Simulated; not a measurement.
**Na: single points about a listed cell**

Aim: see how energy, forces, stress and gap of Na answer to random distortions, swapped elements. Nothing is relaxed unless a step says so.

Computed with an electronic-structure code (DFT PBEsol, scalar-relativistic, plane waves, PAW, unless a step's input says otherwise).

1 further run of the same task is left out (set aside as unsound or not needed).

**1. The system as given**

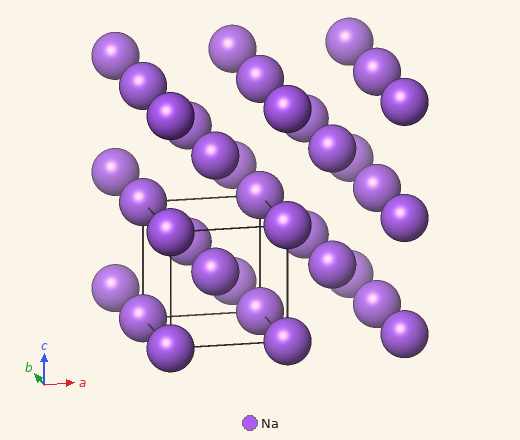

The starting structure, seen slightly off an axis (sodium purple). 2×2×2 cells are drawn. Atoms on the faces are drawn again on the opposite ones. The cell drawn here is the conventional one.

Structure file:

```cif
data_structure
_symmetry_space_group_name_H-M 'Im-3m'
_symmetry_Int_Tables_number 229
_cell_length_a 4.2350
_cell_length_b 4.2350
_cell_length_c 4.2350
_cell_angle_alpha 90.000
_cell_angle_beta 90.000
_cell_angle_gamma 90.000
_cell_volume 75.96
loop_
_atom_site_label
_atom_site_type_symbol
_atom_site_symmetry_multiplicity
_atom_site_Wyckoff_symbol
_atom_site_fract_x
_atom_site_fract_y
_atom_site_fract_z
_atom_site_occupancy
Na1 Na 2 a 0.00000 0.00000 0.00000 1
```

The structure comes from the Crystallography Open Database.

**2. One element swapped, cell strained: Na → Cs, first probe**

Against the listed cell: Cs takes all sites of Na, and lengths are scaled by 1.282 as a first guess of the size; strain xx, yy, zz, yz, xz, xy = -1.7, -1.7, -1.7, +0.0, +0.0, +0.0 %.

Input file input.yaml:

```yaml
crystal:
  lattice:
    - [-2.6670870733, 2.6670870733, 2.6670870733]
    - [2.6670870733, -2.6670870733, 2.6670870733]
    - [2.6670870733, 2.6670870733, -2.6670870733]
  atoms:
    - { symbol: Cs, position: [0.0, 0.0, 0.0] }
basis:
  ecutwfc: 420
kpoints:
  mp_grid: { grid: [6, 6, 6] }
hamiltonian:
  xc: pbesol
scf:
  occupations: { method: gaussian, width: 0.1 }
output:
  forces: true
  stress: true
  eigenvalues: true
```

Output:

```text
[... 28 lines left out ...]
SCF 1 converged in 6 iterations: F = -5585.682730 eV  dr2 = 2.43e-11
SCF converged after 6 iterations
Free energy (F): -5585.682730 eV
Harris-Foulkes:  -5585.682730 eV  (|F-HF|=1.27e-11)
Internal energy: -5585.668846 eV  (E = F + TS)
E sigma→0 (E₀):  -5585.675788 eV
Entropy (-TS):   -0.013884 eV (-13.884 meV/atom)
Fermi energy:    4.324495 eV
--- Per-component energies (eV) ---
  E_band       = -72.036157
  E_kinetic    = 141.947894
  E_local      = -313.170922  (includes V_loc(G=0)·N_el)
  E_nonlocal   = 31.504518
  E_hartree    = 107.398815
  E_xc         = -171.956176
  E_vxc        = -125.181433  (∫ρ·V_xc dr)
  E_paw        = -4983.659479  (= ΣΔE_a)
  E_vpaw       = -21.933767  (= ΣTr[D̂ρ^β])
  E_aug_tail   = -0.000001  (compensation charges beyond the density's cutoff)
  E_ewald      = -397.877654
  E_core_change = 0.144160  (= ΣΔE_core)
  E_smearing   = -0.013884  (= −TS)
  E_closure    = -0.000000  (closes the sum)
  Σ components = -5585.682730   (vs F -5585.682730, Δ=0.00e0)
--- Forces (eV/Å), atoms counted from 1 ---
  atom   1  Cs    -0.00000000     0.00000000    -0.00000000
  max |Σ_I F_I| component: 1.27e-31 eV/Å
--- Stress (GPa, compression-positive) ---
        1.297175      -0.000000      -0.000000
       -0.000000       1.297175      -0.000000
       -0.000000      -0.000000       1.297175
  P = ⅓ Tr σ = 1.2972 GPa (12.972 kbar)
--- Band table (eV; the first three rows and the last of 16) ---
  k-point 0: bands = ["-19.3896", "-5.9576", "-5.9576", "-5.9576", "2.2186", "7.0241", "7.0241", "7.0241", "8.2721"]
  k-point 1: bands = ["-19.3786", "-6.0982", "-5.9987", "-5.9591", "2.6856", "6.5621", "6.6035", "7.5031", "7.9221"]
  k-point 2: bands = ["-19.3566", "-6.3566", "-6.0787", "-5.9622", "3.6690", "5.8250", "6.0366", "8.2690", "8.3622"]
  k-point 15: bands = ["-19.3134", "-6.3069", "-6.3069", "-6.3069", "4.4723", "4.4723", "8.5706", "8.5706", "8.5706"]
```

Wall time 1.8 s (1 thread of an Arm CPU, shared host); peak memory 0.29 GiB.

**3. One element swapped, cell strained: Na → Cs**

input.yaml, as its differences from that of step 2:

```diff
@@ -10,3 +10,3 @@
 kpoints:
-  mp_grid: { grid: [6, 6, 6] }
+  mp_grid: { grid: [12, 12, 12] }
 hamiltonian:
```

Output:

```text
Warning: RAYON_NUM_THREADS=1 ignored (pool sized by the plan → 1); use --threads N
Engine: dft, aarch64-unknown-linux-gnu
Pseudopotentials: kind: paw
Pseudopotential: Cs, paw, valence charge 9, recommended cutoff 420 eV (normal), Cs.paw
Functional definition: PBEsol
  exchange = pbesol_x
  correlation = pbesol_c
Crystal: 1 atoms, lattice volume = 75.888 Å³
Basis set: ecut = 420 eV, 1481 PW (Γ), exchange–correlation on 64×64×64 points (8 copies of the dense FFT grid, shifted against one another)
Bands: 9, of which v1, the nominal top of the filled ones, is band 5 counted from 1 (4 counted from 0)
Symmetry: 48 space group operations
Space group: Im-3m (ITA 229), of the structure as read, at distance tolerance 4.2e-5 Å
k-points: 72 of 1728
Non-local potential: Cs, projectors of the file, l = 0: 3, l = 1: 2, l = 2: 2, l = 3: 2
PAW form: soft (Blöchl's): semilocal exchange-correlation on the pseudo side does not see the compensation charge
PAW frozen core: Cs, regenerated for the run's functional, and the local potential with it (the file was generated under x = pbe(κ = 0.804, μ = 0.2195149727645171), c = pbe(β = 0.06672455060314922))
PAW one-centre angular grid: Cs, 194 points (default); XC on 64 Gauss nodes
Initial density: superposition of atomic densities (neutral atoms: chi_scale 0, normalization atom), corrected by the library's trained network
Initial wavefunctions: pseudopotential atomic-orbital guess
Functional: x = pbesol(κ = 0.804, μ = 0.12345679012345678), c = pbesol(β = 0.046)
SCF iter   1: F=—  HF=-5585.694337 eV  |F-HF|=—  |Δ(HF+E_count)|=         —  Δρ=1.32e-3  dr2=1.05e-3  ethr=1.77e-3  ⟨swp⟩=5.9  Hψ=5338  notcnv=0
preconditioner: auto → Kerker (q_TF=auto, 1.912 Å⁻¹)  [metal: Δε(μ)=0.091 eV  Ē_g=11.619 eV  σ=0.100 eV  W_gap=0.43  n_scr=12 (ndim 8)  ℏωp=11.3 eV  f_vac=0.000  D(μ)=1.46/eV (n_scr^D=12)]
SCF iter   2: F=—  HF=-5585.694593 eV  |F-HF|=—  |Δ(HF+E_count)|=   2.56e-4  Δρ=7.02e-4  dr2=2.83e-4  ethr=1.16e-5  ⟨swp⟩=2.6  Hψ=1554  notcnv=0
SCF iter   3: F=—  HF=-5585.694652 eV  |F-HF|=—  |Δ(HF+E_count)|=   5.92e-5  Δρ=1.11e-4  dr2=1.05e-5  ethr=3.14e-6  ⟨swp⟩=2.0  Hψ=965  notcnv=0
SCF iter   4: F=—  HF=-5585.694663 eV  |F-HF|=—  |Δ(HF+E_count)|=   1.09e-5  Δρ=2.63e-5  dr2=8.03e-7  ethr=1.17e-7  ⟨swp⟩=2.3  Hψ=862  notcnv=0
iter 5 did not close the SCF: its close was put off for the readings that it lacked (scf_convergence_deferred on its scf_iter line)
SCF iter   5: F=-5585.694664 eV  HF=-5585.694664 eV  |F-HF|=1.82e-8  |Δ(HF+E_count)|=   9.03e-7  Δρ=5.14e-6  dr2=2.16e-8  ethr=8.93e-9  ⟨swp⟩=2.6  Hψ=921  notcnv=0
SCF iter   6: F=-5585.694664 eV  HF=-5585.694664 eV  |F-HF|=4.15e-10  |Δ(HF+E_count)|=   1.97e-8  Δρ=9.02e-7  dr2=1.16e-9  ethr=2.40e-10  ⟨swp⟩=3.2  Hψ=2234  notcnv=0
SCF 1 converged in 6 iterations: F = -5585.694664 eV  dr2 = 1.16e-9
SCF converged after 6 iterations
Free energy (F): -5585.694664 eV
Harris-Foulkes:  -5585.694664 eV  (|F-HF|=4.15e-10)
Internal energy: -5585.687366 eV  (E = F + TS)
E sigma→0 (E₀):  -5585.691015 eV
Entropy (-TS):   -0.007298 eV (-7.298 meV/atom)
Fermi energy:    4.322300 eV
--- Per-component energies (eV) ---
  E_band       = -72.067352
  E_kinetic    = 141.910705
  E_local      = -313.149374  (includes V_loc(G=0)·N_el)
  E_nonlocal   = 31.510033
  E_hartree    = 107.386147
  E_xc         = -171.949502
  E_vxc        = -125.173237  (∫ρ·V_xc dr)
  E_paw        = -4983.661879  (= ΣΔE_a)
  E_vpaw       = -21.937323  (= ΣTr[D̂ρ^β])
  E_aug_tail   = -0.000001  (compensation charges beyond the density's cutoff)
  E_ewald      = -397.877654
  E_core_change = 0.144160  (= ΣΔE_core)
  E_smearing   = -0.007298  (= −TS)
  E_closure    = -0.000000  (closes the sum)
  Σ components = -5585.694664   (vs F -5585.694664, Δ=0.00e0)
--- Forces (eV/Å), atoms counted from 1 ---
  atom   1  Cs    -0.00000000    -0.00000000    -0.00000000
  max |Σ_I F_I| component: 8.47e-33 eV/Å
--- Stress (GPa, compression-positive) ---
        1.263246       0.000000      -0.000000
        0.000000       1.263246       0.000000
        0.000000       0.000000       1.263246
  P = ⅓ Tr σ = 1.2632 GPa (12.632 kbar)
--- Band table (eV; the first three rows and the last of 72) ---
  k-point 0: bands = ["-19.3914", "-5.9591", "-5.9591", "-5.9591", "2.2183", "7.0230", "7.0230", "7.0230", "8.2717"]
  k-point 1: bands = ["-19.3885", "-5.9976", "-5.9702", "-5.9595", "2.3414", "6.8940", "6.9271", "7.1441", "8.0425"]
  k-point 2: bands = ["-19.3804", "-6.0996", "-6.0002", "-5.9606", "2.6852", "6.5614", "6.6025", "7.5020", "7.9216"]
  k-point 71: bands = ["-19.3152", "-6.3083", "-6.3083", "-6.3083", "4.4723", "4.4723", "8.5698", "8.5698", "8.5698"]
```

Wall time 5.5 s (1 thread of an Arm CPU, shared host); peak memory 0.34 GiB.

**4. A random distortion, cell strained**

What differs from the listed cell: strain xx, yy, zz, yz, xz, xy = -3.7, -3.0, -3.0, +0.1, -0.1, -0.1 %.

Input file input.yaml:

```yaml
crystal:
  lattice:
    - [-2.043154575, 2.059078175, 2.05799825]
    - [2.038792525, -2.055309025, 2.04986705]
    - [2.037987875, 2.050142325, -2.0542291]
  atoms:
    - { symbol: Na, position: [0.0, 0.0, 0.0] }
basis:
  ecutwfc: 420
kpoints:
  mp_grid: { grid: [12, 12, 12] }
hamiltonian:
  xc: pbesol
scf:
  occupations: { method: gaussian, width: 0.1 }
output:
  forces: true
  stress: true
  eigenvalues: true
  populations: true
```

Output:

```text
Warning: RAYON_NUM_THREADS=1 ignored (pool sized by the plan → 1); use --threads N
Engine: dft, aarch64-unknown-linux-gnu
Pseudopotentials: kind: paw
Pseudopotential: Na, paw, valence charge 9, recommended cutoff 420 eV (normal), Na.paw
Functional definition: PBEsol
  exchange = pbesol_x
  correlation = pbesol_c
Crystal: 1 atoms, lattice volume = 34.408 Å³
Basis set: ecut = 420 eV, 675 PW (Γ), exchange–correlation on 48×48×48 points (8 copies of the dense FFT grid, shifted against one another)
Bands: 9, of which v1, the nominal top of the filled ones, is band 5 counted from 1 (4 counted from 0)
Symmetry: 2 space group operations
Space group: P-1 (ITA 2), of the structure as read, at distance tolerance 3.3e-5 Å
k-points: 868 of 1728
Non-local potential: Na, projectors of the file, l = 0: 3, l = 1: 2, l = 2: 1
PAW form: soft (Blöchl's): semilocal exchange-correlation on the pseudo side does not see the compensation charge
PAW frozen core: Na, regenerated for the run's functional, and the local potential with it (the file was generated under x = pbe(κ = 0.804, μ = 0.2195149727645171), c = pbe(β = 0.06672455060314922))
PAW one-centre angular grid: Na, 110 points (default); XC on 64 Gauss nodes
Initial density: superposition of atomic densities (neutral atoms: chi_scale 0, normalization atom), corrected by the library's trained network
Initial wavefunctions: pseudopotential atomic-orbital guess
Functional: x = pbesol(κ = 0.804, μ = 0.12345679012345678), c = pbesol(β = 0.046)
SCF iter   1: F=—  HF=-1475.866223 eV  |F-HF|=—  |Δ(HF+E_count)|=         —  Δρ=1.79e-3  dr2=4.86e-4  ethr=1.77e-3  ⟨swp⟩=5.0  Hψ=50070  notcnv=0
preconditioner: auto → Kerker (q_TF=auto, 2.182 Å⁻¹)  [metal: Δε(μ)=0.057 eV  Ē_g=8.219 eV  σ=0.100 eV  W_gap=0.29  n_scr=12 (ndim 8)  ℏωp=6.3 eV  f_vac=0.000  D(μ)=0.72/eV (n_scr^D=0)]
SCF iter   2: F=—  HF=-1475.865672 eV  |F-HF|=—  |Δ(HF+E_count)|=   5.50e-4  Δρ=5.81e-4  dr2=7.39e-5  ethr=5.40e-6  ⟨swp⟩=2.4  Hψ=18385  notcnv=0
SCF iter   3: F=—  HF=-1475.865658 eV  |F-HF|=—  |Δ(HF+E_count)|=   1.40e-5  Δρ=1.42e-4  dr2=9.73e-6  ethr=8.21e-7  ⟨swp⟩=2.0  Hψ=10107  notcnv=0
SCF iter   4: F=—  HF=-1475.865661 eV  |F-HF|=—  |Δ(HF+E_count)|=   2.36e-6  Δρ=8.89e-5  dr2=1.33e-6  ethr=1.08e-7  ⟨swp⟩=3.0  Hψ=11386  notcnv=0
SCF iter   5: F=—  HF=-1475.865660 eV  |F-HF|=—  |Δ(HF+E_count)|=   1.18e-6  Δρ=3.02e-5  dr2=1.23e-7  ethr=1.48e-8  ⟨swp⟩=2.0  Hψ=10944  notcnv=0
SCF iter   6: F=-1475.865659 eV  HF=-1475.865659 eV  |F-HF|=1.09e-8  |Δ(HF+E_count)|=   7.92e-8  Δρ=8.34e-6  dr2=9.35e-9  ethr=1.11e-9  ⟨swp⟩=4.8  Hψ=27992  notcnv=0
SCF 1 converged in 6 iterations: F = -1475.865659 eV  dr2 = 9.35e-9
SCF converged after 6 iterations
Free energy (F): -1475.865659 eV
Harris-Foulkes:  -1475.865659 eV  (|F-HF|=1.09e-8)
Internal energy: -1475.862078 eV  (E = F + TS)
E sigma→0 (E₀):  -1475.863869 eV
Entropy (-TS):   -0.003582 eV (-3.582 meV/atom)
Fermi energy:    2.005262 eV
--- Per-component energies (eV) ---
  E_band       = -236.807524
  E_kinetic    = 120.331603
  E_local      = -1420.907480  (includes V_loc(G=0)·N_el)
  E_nonlocal   = 115.911449
  E_hartree    = 517.853570
  E_xc         = -37.752845
  E_vxc        = -48.802032  (∫ρ·V_xc dr)
  E_paw        = -253.446012  (= ΣΔE_a)
  E_vpaw       = -39.046372  (= ΣTr[D̂ρ^β])
  E_aug_tail   = -0.000021  (compensation charges beyond the density's cutoff)
  E_ewald      = -517.907036
  E_core_change = 0.054694  (= ΣΔE_core)
  E_smearing   = -0.003582  (= −TS)
  E_closure    = 0.000000  (closes the sum)
  Σ components = -1475.865659   (vs F -1475.865659, Δ=0.00e0)
--- Forces (eV/Å), atoms counted from 1 ---
  atom   1  Na     0.00000000     0.00000000     0.00000000
  max |Σ_I F_I| component: 0.00e0 eV/Å
--- Stress (GPa, compression-positive) ---
        0.435003       0.009934       0.008330
        0.009934       0.485373      -0.007958
        0.008330      -0.007958       0.483906
  P = ⅓ Tr σ = 0.4681 GPa (4.681 kbar)
--- Band table (eV; the first three rows and the last of 868) ---
  k-point 0: bands = ["-50.6270", "-22.6906", "-22.6904", "-22.6904", "-1.3879", "14.1641", "14.2823", "14.2949", "15.2458"]
  k-point 1: bands = ["-50.6268", "-22.6937", "-22.6915", "-22.6905", "-1.2586", "12.7703", "13.4612", "13.8129", "14.3907"]
  k-point 2: bands = ["-50.6262", "-22.7024", "-22.6944", "-22.6905", "-0.8729", "10.5025", "12.4418", "13.1056", "13.4350"]
  k-point 867: bands = ["-50.6217", "-22.7246", "-22.7244", "-22.7234", "6.6421", "6.7109", "7.1415", "7.1485", "7.2866"]
--- Löwdin populations: 1 site ---
  site symbol       q [e]
     0     Na      8.9644
  spilling = 0.003953 (of n_electrons = 9.000000)
```

It took 26 s on 1 thread of an Arm CPU, shared host; peak memory 0.5 GiB.

Per atom:

| atom | Löwdin electrons |
| --- | --- |
| Na1 | 8.96 |

**5. All points side by side**

```
step                                         case  energy (meV/atom)  pressure (GPa)  largest force (eV/Å)  gap on the mesh (eV)
   3  one element swapped, cell strained: Na → Cs                n/a             1.3                  0.00                  0.00
   4           a random distortion, cell strained               +0.0             0.5                  0.00                  0.00
```

Energies are counted from step 4, with the smearing taken to zero. Other atoms or functionals have another zero of energy (n/a). A gap of 0.00 means none on the mesh at this level.

**Reading.** With one atom in the cell, moving it shifts the whole crystal, so no force arises from that.
